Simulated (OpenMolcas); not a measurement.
## Multiconfigurational calculation, with input and output: Ni²⁺

- system: Ni²⁺, among 6 point charges of −1.3 e at 2.12 Å, trigonal antiprism (D3d), axial distortion 1.17, whose field is part of the energies.
- method: state-averaged CASSCF, active space 8 electrons in the shell 3d, basis ANO-RCC-VDZP, DKH2 scalar Hamiltonian, spin-orbit coupling by RASSI with atomic mean-field integrals (OpenMolcas)

### Input
```
&GATEWAY
Coord
1

Ni 0.0 0.0 0.0
Basis=ANO-RCC-VDZP
Group=XYZ
NoMove
AngMom=0.0 0.0 0.0
AMFI
XField
3 Angstrom 0
0.000000 1.906102 0.927994 -1.300000
1.650733 -0.953051 0.927994 -1.300000
1.650733 0.953051 -0.927994 -1.300000
&SEWARD
&RASSCF
FileOrb=start.orb
Symmetry=1
Spin=3
nActEl=8 0 0
Inactive=3 6
Ras2=5 0
CIRoot=10 10 1
SDav=10
CIMx=300
Iter=120 100
PrWF=0.3
OrbListing=Nothing
MaxOrb=0
>>> COPY $Project.JobIph JOB001
&RASSCF
FileOrb=start.orb
Symmetry=1
Spin=1
nActEl=8 0 0
Inactive=3 6
Ras2=5 0
CIRoot=15 15 1
SDav=15
CIMx=300
Iter=120 100
PrWF=0.3
OrbListing=Nothing
MaxOrb=0
>>> COPY $Project.JobIph JOB002
&RASSI
NrOfJobIphs=2 10 15
1 2 3 4 5 6 7 8 9 10
1 2 3 4 5 6 7 8 9 10 11 12 13 14 15
IphNames
JOB001
JOB002
EJob
SpinOrbit
DIPRint=1.0
SOCoupling=1000.0
Subsets=2
Property=9
'ANGMOM' 1 'ANGMOM' 2 'ANGMOM' 3 'MLTPL  1' 1 'MLTPL  1' 2 'MLTPL  1' 3
'AMFI' 1 'AMFI' 2 'AMFI' 3
SOProperty=3
'ANGMOM' 1 'ANGMOM' 2 'ANGMOM' 3
```

The file start.orb holds starting orbitals from an earlier step. A driver script formed the levels outside the program, from RASSI's spin-orbit matrix and the active-space energies, averaged over the components of each term or state.

### Log (extracts)
```
--- SEWARD ---
Basis set label: NI.ANO-RCC...5S4P2D1F.

      Electronic valence basis set:
      ------------------
      Associated Effective Charge  28.000000 au
      Associated Actual Charge     28.000000 au
      Nuclear Model: Point charge

      Shell  nPrim  nBasis  Cartesian Spherical Contaminant
         s      21       5        X
         p      15       4        X
         d      10       2                 X
         f       6       1                 X
                  Relativistic Douglas-Kroll-Hess integrals:
                    - DKH order of Hamiltonian: 2
                    - DKH order of Properties : 0
                  Atomic mean-field integrals
--- RASSCF ---
Wave function specifications:
      -----------------------------

      Number of closed shell electrons          18
      Number of electrons in active shells       8
      Max number of holes in RAS1 space          0
      Max nr of electrons in RAS3 space          0
      Number of inactive orbitals                9
      Number of active orbitals                  5
      Number of secondary orbitals              20
      Spin quantum number                      1.0
      State symmetry                             1
Orbital specifications:
      -----------------------

      Symmetry species                           1   2
                                                ag  au
      Frozen orbitals                            0   0
      Inactive orbitals                          3   6
      Active orbitals                            5   0
      RAS1 orbitals                              0   0
      RAS2 orbitals                              5   0
      RAS3 orbitals                              0   0
      Secondary orbitals                         7  13
      Deleted orbitals                           0   0
      Number of basis functions                 15  19
      Number of CSFs                            10
      Number of root(s) required                10
      Iter CI   SX   CI       RASSCF       Energy    max ROT     max BLB   max BLB  Level Ln srch  Step   QN
          iter iter root      energy       change     param      element    value   shift minimum  type update
 Nr of preliminary CI iterations:   1
      Total energies have been shifted. Add                -1000.00 au
        1   1    7    0  -521.97221348    0.00E+00  -8.92E-02    8  15 1  3.21E-01*  0.00   0.00    SX    NO
        2   1    7    0  -521.99578470   -2.36E-02* -6.79E-02    6  12 2  2.90E-01*  0.24   0.00    SX    NO
        3   1    7    0  -522.01649646   -2.07E-02*  5.71E-02    5  11 2 -2.20E-01*  0.00   0.00    SX    NO
        4   1    7    0  -522.02057568   -4.08E-03* -5.26E-02    6  12 2  2.01E-01*  0.20   0.00    SX    NO
        5   1    7    0  -522.02953470   -8.96E-03* -2.17E-02    5  11 2 -1.77E-01*  0.00   0.54    LS   YES
        6   1    6    0  -522.05256923   -2.30E-02*  2.29E-03    5  11 2 -2.02E-02*  0.07   1.11    QN   YES
        7   1    5    0  -522.05281875   -2.50E-04*  1.34E-03    6   9 1 -1.48E-03*  0.08   1.04    QN   YES
        8   1    5    0  -522.05282302   -4.27E-06*  8.08E-04    6   9 1 -6.04E-04*  0.08   1.60    LS   YES
        9   1    5    0  -522.05282372   -7.01E-07*  1.20E-04    6  12 2  6.27E-04*  0.08   1.00    QN   YES
       10   1    4    0  -522.05282387   -1.58E-07*  2.38E-05    6  12 2  8.48E-05   0.08   1.12    QN   YES
       11   1    3    0  -522.05282388   -3.03E-09  -1.69E-06    5  12 1  5.41E-06   0.08   1.07    QN   YES
      Convergence after 11 iterations
       12   1    3    0  -522.05282388   -5.41E-11  -1.69E-06    4  10 2 -1.02E-06   0.08   1.07    QN   YES
      Natural orbitals and occupation numbers for root  1
      sym 1:   1.031337   1.031337   1.968663   2.000000   1.968663
      Natural orbitals and occupation numbers for root  2
      sym 1:   1.500000   1.500000   2.000000   1.500000   1.500000
      Natural orbitals and occupation numbers for root  3
      sym 1:   1.774563   1.225437   2.000000   1.225437   1.774563
::    RASSCF root number  1 Total energy:  -1522.09312888
::    RASSCF root number  2 Total energy:  -1522.08629617
::    RASSCF root number  3 Total energy:  -1522.07982915
::    RASSCF root number  4 Total energy:  -1522.07982915
::    RASSCF root number  5 Total energy:  -1522.07418510
::    RASSCF root number  6 Total energy:  -1522.07418510
::    RASSCF root number  7 Total energy:  -1522.07249792
::    RASSCF root number  8 Total energy:  -1522.00421524
::    RASSCF root number  9 Total energy:  -1521.98203602
::    RASSCF root number 10 Total energy:  -1521.98203602
--- RASSCF ---
Wave function specifications:
      -----------------------------

      Number of closed shell electrons          18
      Number of electrons in active shells       8
      Max number of holes in RAS1 space          0
      Max nr of electrons in RAS3 space          0
      Number of inactive orbitals                9
      Number of active orbitals                  5
      Number of secondary orbitals              20
      Spin quantum number                      0.0
      State symmetry                             1
Orbital specifications:
      -----------------------

      Symmetry species                           1   2
                                                ag  au
      Frozen orbitals                            0   0
      Inactive orbitals                          3   6
      Active orbitals                            5   0
      RAS1 orbitals                              0   0
      RAS2 orbitals                              5   0
      RAS3 orbitals                              0   0
      Secondary orbitals                         7  13
      Deleted orbitals                           0   0
      Number of basis functions                 15  19
      Number of CSFs                            15
      Number of root(s) required                15
      Iter CI   SX   CI       RASSCF       Energy    max ROT     max BLB   max BLB  Level Ln srch  Step   QN
          iter iter root      energy       change     param      element    value   shift minimum  type update
 Nr of preliminary CI iterations:   1
      Total energies have been shifted. Add                -1000.00 au
        1   1    5    0  -521.96812808    0.00E+00   3.41E-03    5  12 1 -1.14E-02*  0.07   0.00    SX    NO
        2   1    6    0  -521.96818333   -5.52E-05* -2.54E-03    6  11 2 -1.14E-02*  0.06   0.00    SX    NO
        3   1    6    0  -521.96818836   -5.03E-06* -2.60E-03    4  12 2  9.29E-03*  0.07   0.00    SX    NO
        4   1    6    0  -521.96819266   -4.30E-06*  2.52E-03    6  11 2 -9.36E-03*  0.06   0.00    SX    NO
        5   1    6    0  -521.96819574   -3.08E-06*  1.24E-03    4  12 2  9.07E-03*  0.07   0.51    LS   YES
        6   1    4    0  -521.96826220   -6.65E-05*  1.95E-05    5  12 1 -5.36E-05   0.07   1.01    QN   YES
        7   1    4    0  -521.96826220   -4.93E-09   1.04E-05    6   9 1 -9.18E-06   0.07   1.19    QN   YES
      Convergence after  7 iterations
        8   1    4    0  -521.96826220   -4.38E-10   1.04E-05    5  12 1  3.64E-06   0.07   1.19    QN   YES
      Natural orbitals and occupation numbers for root  1
      sym 1:   1.250876   1.251615   1.744589   1.999937   1.752983
      Natural orbitals and occupation numbers for root  2
      sym 1:   1.246918   1.256161   1.989291   1.700145   1.807485
      Natural orbitals and occupation numbers for root  3
      sym 1:   1.813890   1.813889   1.328663   1.714892   1.328666
::    RASSCF root number  1 Total energy:  -1522.01365019
::    RASSCF root number  2 Total energy:  -1522.01365019
::    RASSCF root number  3 Total energy:  -1522.01309885
::    RASSCF root number  4 Total energy:  -1522.00154023
::    RASSCF root number  5 Total energy:  -1522.00154023
::    RASSCF root number  6 Total energy:  -1521.98440210
::    RASSCF root number  7 Total energy:  -1521.98440210
::    RASSCF root number  8 Total energy:  -1521.97266018
::    RASSCF root number  9 Total energy:  -1521.97207895
::    RASSCF root number 10 Total energy:  -1521.95990343
::    RASSCF root number 11 Total energy:  -1521.95990343
::    RASSCF root number 12 Total energy:  -1521.95085980
::    RASSCF root number 13 Total energy:  -1521.95085980
::    RASSCF root number 14 Total energy:  -1521.94761075
::    RASSCF root number 15 Total energy:  -1521.79777282
--- RASSI ---
SPIN-FREE ENERGIES:
  (Shifted by EMIN (a.u.) =      -1522.0931288819)

 SF State       Relative EMIN(au)   Rel lowest level(eV)    D:o, cm**(-1)      L_eff

     1             0.0000000000        0.0000000000              0.0000         3.0
     2             0.0068327088        0.1859274782           1499.6062         3.0
     3             0.0132997281        0.3619040380           2918.9529         3.0
     4             0.0132997313        0.3619041254           2918.9536         3.0
     5             0.0189437804        0.5154865259           4157.6792         3.0
     6             0.0189437804        0.5154865259           4157.6792         3.0
     7             0.0206309583        0.5613969736           4527.9720         3.0
    11             0.0794786951        2.1627254698          17443.5573         2.2
    12             0.0794786959        2.1627254916          17443.5575         2.2
    13             0.0800300319        2.1777281098          17564.5618         2.1
     8             0.0889136401        2.4194634045          19514.2884         1.1
    14             0.0915886518        2.4922541802          20101.3856         2.0
    15             0.0915886554        2.4922542788          20101.3864         2.0
    16             0.1087267818        2.9586064556          23862.7704         3.9
    17             0.1087267818        2.9586064556          23862.7704         3.9
     9             0.1110928588        3.0229906892          24382.0642         1.1
    10             0.1110928596        3.0229907122          24382.0644         1.1
    18             0.1204687028        3.2781204014          26439.8241         4.0
    19             0.1210499340        3.2939365089          26567.3896         4.0
    20             0.1332254507        3.6252491978          29239.6067         4.0
    21             0.1332254529        3.6252492558          29239.6072         4.0
    22             0.1422690828        3.8713389643          31224.4545         4.0
    23             0.1422690855        3.8713390363          31224.4551         4.0
    24             0.1455181308        3.9597500639          31937.5381         3.9
    25             0.2953560602        8.0370478339          64823.1624         0.1
     Dipole printing threshold changed to   1.00000000E+00
Eigenvalues of complex Hamiltonian:
   -----------------------------------
  (Shifted by EMIN (a.u.) =      -1522.0931288819)

 SO State       Relative EMIN(au)   Rel lowest level(eV)    D:o, cm**(-1)     J-value

     1            -0.0021567018        0.0000000022              0.0000         2.2
     2            -0.0021567018        0.0000000000              0.0000         2.2
     3            -0.0011289221        0.0279673109            225.5716         2.8
     4             0.0058012300        0.2165463576           1746.5642         2.3
     5             0.0068163624        0.2441695157           1969.3600         2.6
     6             0.0068163636        0.2441695506           1969.3602         2.6
     7             0.0110314677        0.3588683741           2894.4686         3.3
     8             0.0110314678        0.3588683774           2894.4687         3.3
     9             0.0127404208        0.4053713582           3269.5405         3.0
    10             0.0127404210        0.4053713635           3269.5405         3.0
    11             0.0129597649        0.4113400141           3317.6810         2.3
    12             0.0130294113        0.4132351903           3332.9666         2.3
    13             0.0148964927        0.4640410632           3742.7436         3.5
    14             0.0185456670        0.5633401537           4543.6448         2.7
    15             0.0185456680        0.5633401812           4543.6450         2.7
    16             0.0185845171        0.5643973209           4552.1714         2.8
    17             0.0218215519        0.6524815232           5262.6184         2.2
    18             0.0218215538        0.6524815750           5262.6188         2.2
    19             0.0237513780        0.7049947686           5686.1663         1.8
    20             0.0237513792        0.7049947996           5686.1665         1.8
    21             0.0239755583        0.7110950232           5735.3682         1.9
    22             0.0785820467        2.1970132709          17720.1071         1.8
    23             0.0785820474        2.1970132909          17720.1072         1.8
    24             0.0789537820        2.2071287038          17801.6935         2.0
    25             0.0893238415        2.4893123988          20077.6585         1.3
    26             0.0893238432        2.4893124446          20077.6589         1.3
    27             0.0899904793        2.5074525377          20223.9686         1.7
    28             0.0913393419        2.5441569578          20520.0097         1.2
    29             0.0913393435        2.5441570015          20520.0101         1.2
    30             0.1087280325        3.0173273346          24336.3862         1.6
    31             0.1087280325        3.0173273356          24336.3862         1.6
    32             0.1105888304        3.0679622255          24744.7841         1.1
    33             0.1105888308        3.0679622357          24744.7842         1.1
    34             0.1115373377        3.0937724251          24952.9574         1.3
    35             0.1115373385        3.0937724469          24952.9576         1.3
    36             0.1126645864        3.1244464237          25200.3599         1.1
    37             0.1127626362        3.1271144948          25221.8794         0.9
    38             0.1205649170        3.3394253720          26934.2821         2.9
    39             0.1211392672        3.3550542368          27060.3374         2.9
    40             0.1333230828        3.6865927484          29734.3758         3.5
    41             0.1333230849        3.6865928058          29734.3763         3.5
Weights of the five most important spin-orbit-free states for each spin-orbit state.

 SO State  Total energy (au)           Spin-free states, spin, and weights
 -------------------------------------------------------------------------------------------------------
    1        -0.002157       1 1.0  0.8248    2 1.0  0.1552    4 1.0  0.0168    7 1.0  0.0012    6 1.0  0.0009
    2        -0.002157       1 1.0  0.8248    2 1.0  0.1552    3 1.0  0.0168    7 1.0  0.0012    5 1.0  0.0009
    3        -0.001129       1 1.0  0.9278    3 1.0  0.0349    4 1.0  0.0349    7 1.0  0.0010   13 0.0  0.0006
    4         0.005801       2 1.0  0.8719    3 1.0  0.0371    4 1.0  0.0371    6 1.0  0.0268    5 1.0  0.0268
    5         0.006816       2 1.0  0.6823    3 1.0  0.1572    1 1.0  0.0962    7 1.0  0.0400    5 1.0  0.0127
    6         0.006816       2 1.0  0.6823    4 1.0  0.1572    1 1.0  0.0962    7 1.0  0.0400    6 1.0  0.0127
    7         0.011031       4 1.0  0.3751    3 1.0  0.3601    6 1.0  0.1841    5 1.0  0.0311    2 1.0  0.0247
    8         0.011031       3 1.0  0.3751    4 1.0  0.3601    5 1.0  0.1841    6 1.0  0.0311    2 1.0  0.0247
    9         0.012740       3 1.0  0.6408    2 1.0  0.1028    5 1.0  0.1018    1 1.0  0.0677    6 1.0  0.0461
   10         0.012740       4 1.0  0.6408    2 1.0  0.1028    6 1.0  0.1018    1 1.0  0.0677    5 1.0  0.0461
   11         0.012960       4 1.0  0.3992    3 1.0  0.3992    1 1.0  0.0667    6 1.0  0.0589    5 1.0  0.0589
   12         0.013029       4 1.0  0.3978    3 1.0  0.3978    2 1.0  0.1125    6 1.0  0.0459    5 1.0  0.0459
```

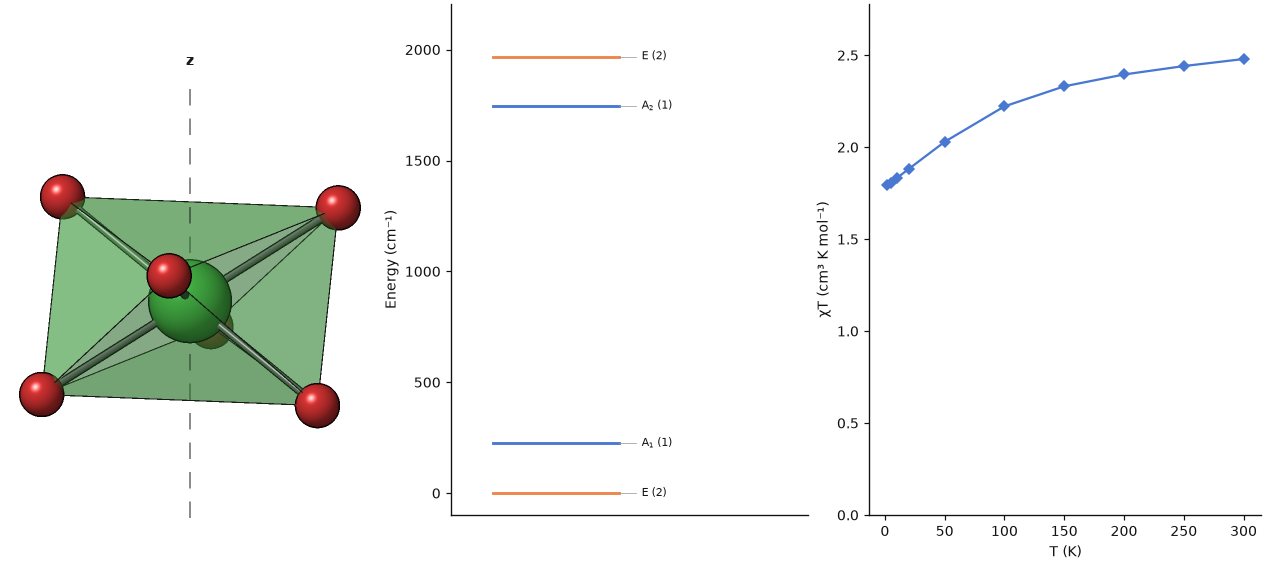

Fig. 1: Ni²⁺ (3d⁸) among 6 point charges of −1.3 e at 2.12 Å, arranged as: trigonal antiprism (D3d), axial distortion 1.17, with its levels and susceptibility. Labels give the representation in O, Td, D4 or D3 as the site allows (double group for half-integer spin) where it could be assigned and, in brackets, the degeneracy; spin-free states, where drawn, share the zero of the spin-orbit levels. Powder susceptibility by Van Vleck's formula. The ground level is E, doubly degenerate, 100 % from states of spin multiplicity 3. Its principal g values are 0.00, 0.00 and 7.55, easy-axis. The next level lies at 226 cm⁻¹ (A₁). χT is 1.79 cm³ K mol⁻¹ at 2 K and 2.48 at 300 K, an effective moment of 4.45 μB.

### Key numbers

```
                                 quantity                      value
                                  outcome                  converged
      energy of the lowest spin-free term        −1522.09313 hartree
    energy of the lowest spin-orbit level        −1522.09529 hartree
largest spread among components of a term                   0.0 cm⁻¹
                                 hardware  1 CPU thread, shared host
                                wall time                       10 s
```

### Notes

Without dynamic correlation the splittings between terms come out too large, often by 20 to 50 %. Limits: point charges lack covalency, field too small at true ligand charges.
